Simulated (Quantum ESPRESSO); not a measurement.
# The (110) face of bcc Rb (4-atom slab): surface electronic structure, part 8 of 9

How far below the vacuum do the levels of the (110) face of bcc Rb (4-atom slab) lie, and where along the normal do they sit?

Quantum ESPRESSO 7.5; DFT, PBEsol, plane waves, ultrasoft GBRV pseudopotentials, scalar-relativistic (the session's first sound run).

So far, work function, upper face (eV): step 7 (planar potential and vacuum level) 2.28.

## Step 10: With LDA: self-consistent run

This step: DFT, LDA, plane waves, ultrasoft GBRV pseudopotentials, scalar-relativistic (Quantum ESPRESSO 7.5).

The run is repeated with LDA on the same cell, to see how much the levels hang on the functional.

The input, scf.in:

```
&control
  calculation = 'scf'
  prefix = 'pes'
  outdir = './tmp'
  pseudo_dir = './pp'
  tprnfor = .true.
/
&system
  ibrav = 0
  nat = 4
  ntyp = 1
  ecutwfc = 40.0
  ecutrho = 200.0
  occupations = 'smearing'
  nbnd = 36
  smearing = 'fd'
  degauss = 0.00367
/
&electrons
  conv_thr = 4e-09
  mixing_beta = 0.3
  electron_maxstep = 120
  mixing_mode = 'local-TF'
/
ATOMIC_SPECIES
Rb 85.4678 rb_lda_v1.uspp.F.UPF
CELL_PARAMETERS angstrom
 4.854072150 0.000000000 0.000000000
 -6.472094580 4.576462910 0.000000000
 0.000000000 0.000000000 27.889998680
ATOMIC_POSITIONS crystal
Rb 0.000000000 0.000000000 0.713158850
Rb -0.000000200 0.500000000 0.571052950
Rb 0.000000000 0.000000000 0.428947070
Rb -0.000000200 0.500000000 0.286841160
K_POINTS automatic
14 14 1 0 0 0
```

Run with:

```console
> OMP_NUM_THREADS=1 mpirun -n 8 pw.x -nk 8 -in scf.in > scf.out
```

What it wrote:

```text
[banner, memory and clock lines left out]
Program PWSCF v.7.5 starts

          URL

     Message from routine setup:
     using ibrav=0 with symmetry is DISCOURAGED, use correct ibrav instead

     G-vector sticks info

     bravais-lattice index     =            0
     lattice parameter (alat)  =       9.1729  a.u.
     unit-cell volume          =    4181.0106 (a.u.)^3
     number of atoms/cell      =            4
     number of atomic types    =            1
     number of electrons       =        36.00
     number of Kohn-Sham states=           36
     kinetic-energy cutoff     =      40.0000  Ry
     charge density cutoff     =     200.0000  Ry
     scf convergence threshold =      4.0E-09
     mixing beta               =       0.3000
     number of iterations used =            8  local-TF  mixing
     Exchange-correlation= SLA  PZ   NOGX NOGC
                           (   1   1   0   0   0   0   0)

     celldm(1)=   9.172867  celldm(2)=   0.000000  celldm(3)=   0.000000
     celldm(4)=   0.000000  celldm(5)=   0.000000  celldm(6)=   0.000000

     crystal axes: (cart. coord. in units of alat)
               a(1) = (   1.000000   0.000000   0.000000 )
               a(2) = (  -1.333333   0.942809   0.000000 )
               a(3) = (   0.000000   0.000000   5.745691 )

     reciprocal axes: (cart. coord. in units 2 pi/alat)
               b(1) = (  1.000000  1.414213 -0.000000 )
               b(2) = (  0.000000  1.060660  0.000000 )
               b(3) = (  0.000000 -0.000000  0.174043 )

     PseudoPot. # 1 for Rb read from file:
     ./pp/rb_lda_v1.uspp.F.UPF
     Pseudo is Ultrasoft + core correction, Zval =  9.0
     Generated by new atomic code, or converted to UPF format
     Using radial grid of  881 points,  6 beta functions with:
                l(1) =   0
                l(2) =   0
                l(3) =   1
                l(4) =   1
                l(5) =   2
                l(6) =   2
     Q(r) pseudized with  8 coefficients,  rinner =    1.900   1.900   1.900
                                                       1.900   1.900

     atomic species   valence    mass     pseudopotential
     Rb                9.00    85.46780     Rb( 1.00)

      4 Sym. Ops., with inversion, found ( 2 have fractional translation)

   Cartesian axes

     site n.     atom                  positions (alat units)
         1        Rb     tau(   1) = (   0.0000000   0.0000000   4.0975904  )
         2        Rb     tau(   2) = (  -0.6666667   0.4714045   3.2810938  )
         3        Rb     tau(   3) = (   0.0000000   0.0000000   2.4645973  )
         4        Rb     tau(   4) = (  -0.6666667   0.4714045   1.6481007  )

     number of k points=   100  Fermi-Dirac smearing, width (Ry)=  0.0037

     Number of k-points >= 100: set verbosity='high' to print them.

     Dense  grid:   199847 G-vectors     FFT dimensions: (  45,  72, 240)

     Smooth grid:   143007 G-vectors     FFT dimensions: (  40,  64, 216)

     Initial potential from superposition of free atoms

     starting charge      33.9825, renormalised to      36.0000

     negative rho (up, down):  2.700E-01 0.000E+00
     Starting wfcs are   40 randomized atomic wfcs

     per-process dynamical memory:   265.2 Mb

     Self-consistent Calculation

     iteration #  1     ecut=    40.00 Ry     beta= 0.30
     Davidson diagonalization with overlap
     ethr =  1.00E-02,  avg # of iterations =  6.5

     negative rho (up, down):  2.585E-01 0.000E+00

     total energy              =    -213.23838174 Ry
     estimated scf accuracy    <       0.60941731 Ry

     iteration #  2     ecut=    40.00 Ry     beta= 0.30
     Davidson diagonalization with overlap
     ethr =  1.69E-03,  avg # of iterations =  1.4

     negative rho (up, down):  2.219E-01 0.000E+00

     total energy              =    -212.90748349 Ry
     estimated scf accuracy    <       0.44871128 Ry

     iteration #  3     ecut=    40.00 Ry     beta= 0.30
     Davidson diagonalization with overlap
     ethr =  1.25E-03,  avg # of iterations =  2.2

     negative rho (up, down):  2.277E-01 0.000E+00

     total energy              =    -213.04441500 Ry
     estimated scf accuracy    <       0.07011945 Ry

     iteration #  4     ecut=    40.00 Ry     beta= 0.30
     Davidson diagonalization with overlap
     ethr =  1.95E-04,  avg # of iterations =  5.5

     negative rho (up, down):  2.683E-01 0.000E+00

     total energy              =    -213.02427506 Ry
     estimated scf accuracy    <       0.05137708 Ry

     iteration #  5     ecut=    40.00 Ry     beta= 0.30
     Davidson diagonalization with overlap
     ethr =  1.43E-04,  avg # of iterations =  2.1

     negative rho (up, down):  2.840E-01 0.000E+00

     total energy              =    -213.03053975 Ry
     estimated scf accuracy    <       0.00503965 Ry

     iteration #  6     ecut=    40.00 Ry     beta= 0.30
     Davidson diagonalization with overlap
     ethr =  1.40E-05,  avg # of iterations =  7.0

     negative rho (up, down):  2.759E-01 0.000E+00

     total energy              =    -213.02847735 Ry
     estimated scf accuracy    <       0.00314787 Ry

     iteration #  7     ecut=    40.00 Ry     beta= 0.30
     Davidson diagonalization with overlap
     ethr =  8.74E-06,  avg # of iterations =  8.9

     negative rho (up, down):  2.666E-01 0.000E+00

     total energy              =    -213.02948547 Ry
     estimated scf accuracy    <       0.00222579 Ry

     iteration #  8     ecut=    40.00 Ry     beta= 0.30
     Davidson diagonalization with overlap
     ethr =  6.18E-06,  avg # of iterations =  1.8

     negative rho (up, down):  2.583E-01 0.000E+00

     total energy              =    -213.02859801 Ry
     estimated scf accuracy    <       0.00103319 Ry

     iteration #  9     ecut=    40.00 Ry     beta= 0.30
     Davidson diagonalization with overlap
     c_bands:  1 eigenvalues not converged
     c_bands:  1 eigenvalues not converged
     ethr =  2.87E-06,  avg # of iterations = 11.0

     negative rho (up, down):  2.556E-01 0.000E+00

     total energy              =    -213.02899721 Ry
     estimated scf accuracy    <       0.00036872 Ry

     iteration # 10     ecut=    40.00 Ry     beta= 0.30
     Davidson diagonalization with overlap
     ethr =  1.02E-06,  avg # of iterations =  9.6

     negative rho (up, down):  2.555E-01 0.000E+00

     total energy              =    -213.02871510 Ry
     estimated scf accuracy    <       0.00044247 Ry

     iteration # 11     ecut=    40.00 Ry     beta= 0.30
     Davidson diagonalization with overlap
     ethr =  1.02E-06,  avg # of iterations =  6.7

     negative rho (up, down):  2.552E-01 0.000E+00

     total energy              =    -213.02881632 Ry
     estimated scf accuracy    <       0.00001620 Ry

     iteration # 12     ecut=    40.00 Ry     beta= 0.30
     Davidson diagonalization with overlap
     ethr =  4.50E-08,  avg # of iterations =  2.2

     negative rho (up, down):  2.541E-01 0.000E+00

     total energy              =    -213.02881553 Ry
     estimated scf accuracy    <       0.00000513 Ry

     iteration # 13     ecut=    40.00 Ry     beta= 0.30
     Davidson diagonalization with overlap
     ethr =  1.43E-08,  avg # of iterations =  2.0

     negative rho (up, down):  2.542E-01 0.000E+00

     total energy              =    -213.02881672 Ry
     estimated scf accuracy    <       0.00000012 Ry

     iteration # 14     ecut=    40.00 Ry     beta= 0.30
     Davidson diagonalization with overlap
     ethr =  3.39E-10,  avg # of iterations =  2.0

     negative rho (up, down):  2.543E-01 0.000E+00

     total energy              =    -213.02881684 Ry
     estimated scf accuracy    <       0.00000003 Ry

     iteration # 15     ecut=    40.00 Ry     beta= 0.30
     Davidson diagonalization with overlap
     ethr =  7.20E-11,  avg # of iterations =  2.4

     negative rho (up, down):  2.542E-01 0.000E+00

     End of self-consistent calculation

     Number of k-points >= 100: set verbosity='high' to print the bands.

     the Fermi energy is     0.0946 ev

!    total energy              =    -213.02881685 Ry
     estimated scf accuracy    <          2.4E-09 Ry
     smearing contrib. (-TS)   =      -0.00230408 Ry
     internal energy E=F+TS    =    -213.02651276 Ry

     The total energy is F=E-TS. E is the sum of the following terms:
     one-electron contribution =    -464.86774458 Ry
     hartree contribution      =     232.81254501 Ry
     xc contribution           =     -51.66098416 Ry
     ewald contribution        =      70.68967096 Ry

     convergence has been achieved in  15 iterations

     negative rho (up, down):  2.542E-01 0.000E+00

     Forces acting on atoms (cartesian axes, Ry/au):

     atom    1 type  1   force =     0.00000000    0.00000000   -0.00209349
     atom    2 type  1   force =     0.00000000    0.00000000    0.00017414
     atom    3 type  1   force =     0.00000000    0.00000000   -0.00017414
     atom    4 type  1   force =     0.00000000    0.00000000    0.00209349

     Total force =     0.002971     Total SCF correction =     0.000080

     XML data file, charge density, pseudopotentials, collected wavefunctions

                                        0.00s GPU  (    1133 calls)
```

The job ended after 11 min (8 MPI ranks of Arm Neoverse N1, shared host; 87 min of CPU time).

This step gave:

```
free energy  : -2898.4047 eV
Fermi energy : 0.09460 eV
```

## Step 11: With LDA: planar potential

pp.x writes the bare plus Hartree potential and average.x takes its planar mean, whose flat part in the vacuum is the vacuum level.

The input, pp.in:

```
&inputpp
  prefix = 'pes'
  outdir = './tmp'
  filplot = 'v.dat'
  plot_num = 11
/
```

The input, average.in:

```
1
v.dat
1.0
400
3
3.779
```

Run with:

```console
> OMP_NUM_THREADS=1 pp.x -in pp.in > pp.out
> OMP_NUM_THREADS=1 average.x < average.in > average.out
```

What it wrote:

```text
[banner, memory and clock lines left out]
Program POST-PROC v.7.5 starts

          URL

     ./tmp/pes.save/

     IMPORTANT: XC functional enforced from input :
     Exchange-correlation= PZ
                           (   1   1   0   0   0   0   0)
     Any further DFT definition will be discarded
     Please, verify this is what you really want

     G-vector sticks info

     negative rho (up, down):  2.542E-01 0.000E+00

     Calling punch_plot, plot_num =  11
     Writing data to file  v.dat
     Message from routine chdens:
     namelist plot not found or invalid, exiting
```

The job ended after 3.6 s (1 MPI rank).

This step gave:

| Item | Value |
| --- | --- |
| work function, upper face | 2.413 eV |
| work function, lower face | 2.413 eV |

The planar mean, electrostatic potential oscillates, so the rows of the table below give means over windows of 2 Å about each position, cut where the curve ends. Its maxima inside the range that stand out by 2 % of the span (Å: eV): 10.0: 2.03, 13.9: 2.03, 17.9: 2.03. Its minima: 8.0: -8.47, 12.0: -8.37, 15.9: -8.37, 19.9: -8.47.

From the Fermi level. Planar mean, electrostatic potential against z; means over each step:

```tsv
z (Å)	planar mean, electrostatic potential (eV)
0	2.41
2	2.41
4	2.38
6	1.70
8	-4.12
10	1.54
12	-4.00
14	1.53
16	-4.00
18	1.52
20	-4.11
22	1.81
24	2.38
26	2.41
```

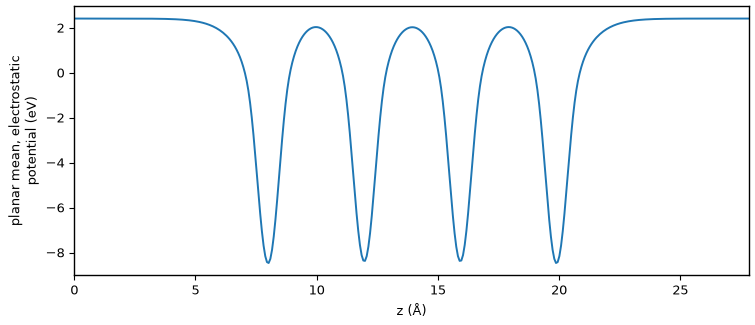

Planar mean, electrostatic potential against z.

(Continued in part 9 of 9.)

[Logs are printed without paths, hosts, clocks, repeated set-up lines and the standing remarks that a program may print on its own settings, such as how far it seeks lower states.]

[Hosts, paths, dates, database ids (printed as entryN), source tags and the programs' standing remarks are cut or masked in the printed files.]

[Maps of the electrostatic potential energy from the unnamed code leave out the sawtooth potential of an applied field or a dipole correction, so their vacuum need not be flat; work functions include it.]
